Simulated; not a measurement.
# B₂H₅NSi: one molecule under many settings

Aim: run B₂H₅NSi under a spread of inputs, and see what each costs and gives.

Program: an electronic-structure code, Gaussian basis. Level of theory: the settings change from run to run. These are calculated values, not measurements.

## (1) The geometry

The geometry comes from an earlier relaxation with PBE0-D4 in a triple-zeta def2 set; it is a stationary point, not always the lowest conformer.

SMILES `NB1B[SiH2]1`, 9 atoms, charge 0, spin multiplicity 1.

Atoms are counted from 1 here; the program's logs count them from 0.

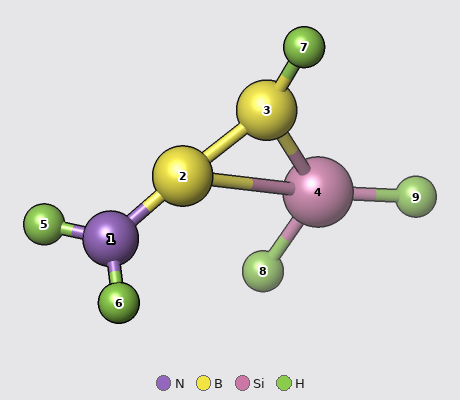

The geometry (nitrogen purple, boron yellow, silicon pink, hydrogen green); atoms are numbered from 1 in the order of the file.

## (2) B97/def2-mTZVP

Options: the search for lower states set to off.

Contents of in.yaml:

```yaml
crystal:
  periodic: [false, false, false]
  atoms:
    - {symbol: N, position_ang: [-0.645027, 1.208839, -1.286896]}
    - {symbol: B, position_ang: [0.333518, 0.517533, -0.632770]}
    - {symbol: B, position_ang: [1.332134, -0.357591, 0.159262]}
    - {symbol: Si, position_ang: [-0.007388, -1.148977, 1.182054]}
    - {symbol: H, position_ang: [-0.866251, 1.049631, -2.256855]}
    - {symbol: H, position_ang: [-1.201626, 1.926193, -0.852083]}
    - {symbol: H, position_ang: [2.497655, -0.309521, 0.383694]}
    - {symbol: H, position_ang: [-1.443406, -1.063625, 0.800528]}
    - {symbol: H, position_ang: [0.088991, -1.868682, 2.486068]}
basis:
  gaussian: {orbitals: def2-mTZVP}
hamiltonian: {xc: {name: B97}}
scf: {lower_state_search: off}
output: {forces: true}
```

Launch:

```
$ dft run in.yaml --threads 2 --pin off --events-out ev --progress --plain --max-ram 4352MiB
```

What it wrote, cut to the lines that bear on the results:

```text
Functional definition: B97
  name "B97"
  cite "Becke, J. Chem. Phys. 107, 8554 (1997) doi:10.1063/1.475007"
[...]
      + integral(e_c_pw_opposite_spin*poly(b97_u_opposite, cos0, cos1, cos2))
[...]
869 factors; integrals over basis functions are off by at most 1.0e-3 eV
[...]
mean field -10799.38862068 eV, -396.8702117216 hartree, gradient 2.3e-6 eV, S^2 0.000000; 0 other end points of the search recorded, 0 dependent functions left out
[...]
reference -10799.38864975 eV, -396.8702127899 hartree; 18, 18 occupied and 76, 76 virtual orbitals, 869 factors
Total energy: -10799.38864975 eV, -396.8702127899 hartree
Atom 0 at    -0.645027     1.208839    -1.286896 Å, force     0.024661    -0.016086     0.018915 eV/Å
Atom 1 at     0.333518     0.517533    -0.632770 Å, force     0.199639     0.036544    -0.031598 eV/Å
Atom 2 at     1.332134    -0.357591     0.159262 Å, force     0.168509     0.009350    -0.029484 eV/Å
Atom 3 at    -0.007388    -1.148977     1.182054 Å, force    -0.118951    -0.196083     0.201439 eV/Å
Atom 4 at    -0.866251     1.049631    -2.256855 Å, force    -0.083849     0.006894    -0.204958 eV/Å
Atom 5 at    -1.201626     1.926193    -0.852083 Å, force    -0.144897     0.164814     0.035926 eV/Å
Atom 6 at     2.497655    -0.309521     0.383694 Å, force    -0.040903     0.006060    -0.017109 eV/Å
Atom 7 at    -1.443406    -1.063625     0.800528 Å, force     0.003158    -0.012359     0.013798 eV/Å
Atom 8 at     0.088991    -1.868682     2.486068 Å, force    -0.007367     0.000865     0.013070 eV/Å
Dipole moment:    -0.587998     0.410786    -0.353681 e Å
Checks for a lower state left out: stability, starts, cluster_reference, orbital_swaps, neighbouring_geometries, increment
```

Wall time 2.5 s (2 threads of Arm Neoverse V2, shared host).

Largest force 0.305 eV/Å, dipole 3.84 D.

## (3) B2PLYP/aug-pcseg-2

This run has charge +1, multiplicity 2.

Edit in.yaml of step 2 so:

```diff
@@ -13,5 +13,6 @@
 basis:
-  gaussian: {orbitals: def2-mTZVP}
-hamiltonian: {xc: {name: B97}}
-scf: {lower_state_search: off}
+  gaussian: {orbitals: aug-pcseg-2}
+total_charge: 1
+magnetization: {spin_polarized: true, initial_magnetization: 1}
+hamiltonian: {xc: {name: B2PLYP}}
 output: {forces: true}
```

The command is unchanged.

What it wrote, cut to the lines that bear on the results:

```text
Functional definition: B2PLYP
  name "B2PLYP"
  cite "Grimme, J. Chem. Phys. 124, 034108 (2006) doi:10.1063/1.2148954"
  cite "Becke, Phys. Rev. A 38, 3098 (1988) doi:10.1103/PhysRevA.38.3098"
  cite "Lee, Yang & Parr, Phys. Rev. B 37, 785 (1988) doi:10.1103/PhysRevB.37.785"
[...]
1856 factors; integrals over basis functions are off by at most 9.7e-4 eV
[...]
mean field -10783.63206838 eV, -396.2911691045 hartree, gradient 2.0e-6 eV, S^2 0.754043; 0 other end points of the search recorded, 0 dependent functions left out
8 core orbitals not correlated: weight in the atoms' cores, before any rotation towards them, 1.000 or more for the frozen orbitals, at most 0.000 for the correlated occupied ones
reference -10783.63225415 eV, -396.2911759317 hartree; 10, 9 occupied and 285, 286 virtual orbitals, 1856 factors
second order -16.09984439 eV of doubles, -0.00000000 eV of singles
[...]
Total energy: -10787.97921214 eV, -396.4509236912 hartree
Atom 0 at    -0.645027     1.208839    -1.286896 Å, force     0.988936    -0.766861     0.786883 eV/Å
Atom 1 at     0.333518     0.517533    -0.632770 Å, force    -1.220636     1.913445    -2.062538 eV/Å
Atom 2 at     1.332134    -0.357591     0.159262 Å, force     1.476231     0.069873     0.200539 eV/Å
Atom 3 at    -0.007388    -1.148977     1.182054 Å, force    -1.303606    -1.562682     1.819804 eV/Å
Atom 4 at    -0.866251     1.049631    -2.256855 Å, force     0.009554     0.027027    -0.213045 eV/Å
Atom 5 at    -1.201626     1.926193    -0.852083 Å, force    -0.138193     0.137414     0.057438 eV/Å
Atom 6 at     2.497655    -0.309521     0.383694 Å, force    -0.285235    -0.092730    -0.202619 eV/Å
Atom 7 at    -1.443406    -1.063625     0.800528 Å, force     0.358963     0.046162    -0.077049 eV/Å
Atom 8 at     0.088991    -1.868682     2.486068 Å, force     0.113985     0.228351    -0.309413 eV/Å
Dipole moment:    -0.330225     0.182842    -0.195198 e Å
```

It took 59 s on 2 threads of Arm Neoverse V2, shared host; peak memory 1.6 GiB.

Largest force 3.067 eV/Å, ⟨S²⟩ 0.754.

## (4) BHLYP/cc-pVTZ

Set apart from the defaults: density fitting with cc-pVTZ-jkfit.

Edit in.yaml of step 3 so:

```diff
@@ -13,6 +13,3 @@
 basis:
-  gaussian: {orbitals: aug-pcseg-2}
-total_charge: 1
-magnetization: {spin_polarized: true, initial_magnetization: 1}
-hamiltonian: {xc: {name: B2PLYP}}
-output: {forces: true}
+  gaussian: {orbitals: cc-pVTZ, fitting: {mean_field: cc-pVTZ-jkfit}}
+hamiltonian: {xc: {name: BHLYP}}
```

Launched as before.

What it wrote:

```text
Functional definition: BHLYP
  name "BHLYP"
  cite "Becke, J. Chem. Phys. 98, 1372 (1993) doi:10.1063/1.464304"
  cite "Becke, Phys. Rev. A 38, 3098 (1988) doi:10.1103/PhysRevA.38.3098"
  cite "Lee, Yang & Parr, Phys. Rev. B 37, 785 (1988) doi:10.1103/PhysRevB.37.785"
  parameter a = 0.5
  exchange = (1 - a)*b88_x + a*exact_x
  correlation = lyp_c
508 factors; integrals over basis functions are off by at most 7.4e-1 eV
mean field evaluation 1: about -10794.0957 eV, gradient 5.0e1 eV
mean field evaluation 2: about -10793.5595 eV, gradient 4.9e1 eV
mean field evaluation 4: about -10800.0353 eV, gradient 2.8e0 eV
mean field evaluation 8: about -10800.0638 eV, gradient 5.0e-2 eV
mean field evaluation 16: about -10800.0638 eV, gradient 1.7e-5 eV
mean field -10800.06378268 eV, -396.8950234674 hartree, gradient 1.7e-5 eV, S^2 0.000000; 0 other end points of the search recorded, 0 dependent functions left out
reference -10800.06396245 eV, -396.8950300738 hartree; 18, 18 occupied and 176, 176 virtual orbitals, 508 factors
Total energy: -10800.06396245 eV, -396.8950300738 hartree
```

Wall time 1.8 s (2 threads of Arm Neoverse V2, shared host).

## (5) r2SCANh/cc-pVTZ-DK

This run has D3(BJ) dispersion.

Edit in.yaml of step 4 so:

```diff
@@ -13,3 +13,4 @@
 basis:
-  gaussian: {orbitals: cc-pVTZ, fitting: {mean_field: cc-pVTZ-jkfit}}
-hamiltonian: {xc: {name: BHLYP}}
+  gaussian: {orbitals: cc-pVTZ-DK}
+hamiltonian: {xc: {name: r2SCANh}, dispersion: d3bj}
+output: {forces: true}
```

Same command.

What it wrote, cut to the lines that bear on the results:

```text
Warning: the engine holds no damping parameters fitted to this dispersion correction and functional, so the run takes those fitted to r2scanh beside the three-body term, which d3bj leaves out (hamiltonian.dispersion, under Limitations)
Functional definition: r2SCANh
  name "r2SCANh"
  cite "Bursch, Neugebauer, Ehlert & Grimme, J. Chem. Phys. 156, 134105 (2022) doi:10.1063/5.0086040"
  cite "Furness, Kaplan, Ning, Perdew & Sun, J. Phys. Chem. Lett. 11, 8208 (2020) doi:10.1021/acs.jpclett.0c02405"
  cite "Furness, Kaplan, Ning, Perdew & Sun, J. Phys. Chem. Lett. 11, 9248 (2020) doi:10.1021/acs.jpclett.0c03077"
  parent r2scan
[...]
1173 factors; their error is unknown
[...]
mean field -10816.76907652 eV, -397.5089316927 hartree, gradient 7.6e-6 eV, S^2 0.000000; 0 other end points of the search recorded, 0 dependent functions left out
[...]
reference -10816.76908783 eV, -397.5089321083 hartree; 18, 18 occupied and 176, 176 virtual orbitals, 1173 factors
Total energy: -10816.82284889 eV, -397.5109077908 hartree
Relativity: scalar
Atom 0 at    -0.645027     1.208839    -1.286896 Å, force    -0.064045     0.043993    -0.038839 eV/Å
Atom 1 at     0.333518     0.517533    -0.632770 Å, force     0.072679    -0.060311     0.036392 eV/Å
Atom 2 at     1.332134    -0.357591     0.159262 Å, force     0.055526     0.080183    -0.041401 eV/Å
Atom 3 at    -0.007388    -1.148977     1.182054 Å, force    -0.045740    -0.007995     0.026318 eV/Å
Atom 4 at    -0.866251     1.049631    -2.256855 Å, force     0.013681     0.024600     0.087134 eV/Å
Atom 5 at    -1.201626     1.926193    -0.852083 Å, force     0.039514    -0.066883    -0.048921 eV/Å
Atom 6 at     2.497655    -0.309521     0.383694 Å, force    -0.087628    -0.010294    -0.016318 eV/Å
Atom 7 at    -1.443406    -1.063625     0.800528 Å, force     0.018232    -0.002481     0.014282 eV/Å
Atom 8 at     0.088991    -1.868682     2.486068 Å, force    -0.002219    -0.000813    -0.018646 eV/Å
Dipole moment:    -0.575585     0.402514    -0.356743 e Å
```

Run time: 5.5 s. Hardware: 2 threads of Arm Neoverse V2, shared host; peak memory 0.43 GiB.

Largest force 0.106 eV/Å, dipole 3.78 D.

## (6) r2SCAN/cc-pVTZ-DK

Options: the search for lower states set to full.

Edit in.yaml of step 5 so:

```diff
@@ -14,3 +14,4 @@
   gaussian: {orbitals: cc-pVTZ-DK}
-hamiltonian: {xc: {name: r2SCANh}, dispersion: d3bj}
+hamiltonian: {xc: {name: r2SCAN}}
+scf: {lower_state_search: full}
 output: {forces: true}
```

Launched as before.

What it wrote, cut to the lines that bear on the results:

```text
Functional definition: r2SCAN
  name "r2SCAN"
  cite "Furness, Kaplan, Ning, Perdew & Sun, J. Phys. Chem. Lett. 11, 8208 (2020) doi:10.1021/acs.jpclett.0c02405"
  cite "Furness, Kaplan, Ning, Perdew & Sun, J. Phys. Chem. Lett. 11, 9248 (2020) doi:10.1021/acs.jpclett.0c03077"
  parent r2scan
[...]
1173 factors; their error is unknown
[...]
mean field -10816.97503900 eV, -397.5165006742 hartree, gradient 6.5e-5 eV, S^2 0.000000; 0 other end points of the search recorded, 0 dependent functions left out
[...]
reference -10816.97505131 eV, -397.5165011267 hartree; 18, 18 occupied and 176, 176 virtual orbitals, 1173 factors
Total energy: -10816.97505131 eV, -397.5165011267 hartree
Relativity: scalar
Atom 0 at    -0.645027     1.208839    -1.286896 Å, force    -0.058847     0.039430    -0.031636 eV/Å
Atom 1 at     0.333518     0.517533    -0.632770 Å, force     0.148171    -0.122560     0.088163 eV/Å
Atom 2 at     1.332134    -0.357591     0.159262 Å, force     0.071095     0.104017    -0.070718 eV/Å
Atom 3 at    -0.007388    -1.148977     1.182054 Å, force    -0.050752    -0.006659     0.017356 eV/Å
Atom 4 at    -0.866251     1.049631    -2.256855 Å, force    -0.014845     0.015775    -0.015290 eV/Å
Atom 5 at    -1.201626     1.926193    -0.852083 Å, force    -0.024834     0.009855    -0.011629 eV/Å
Atom 6 at     2.497655    -0.309521     0.383694 Å, force    -0.048353    -0.013713    -0.008065 eV/Å
Atom 7 at    -1.443406    -1.063625     0.800528 Å, force    -0.022777    -0.001213     0.007416 eV/Å
Atom 8 at     0.088991    -1.868682     2.486068 Å, force     0.001142    -0.024932     0.024403 eV/Å
Dipole moment:    -0.571436     0.404953    -0.360418 e Å
```

It took 4.5 s on 2 threads of Arm Neoverse V2, shared host.

Largest force 0.212 eV/Å, dipole 3.78 D.

(Part 1 of 2 ends here.)
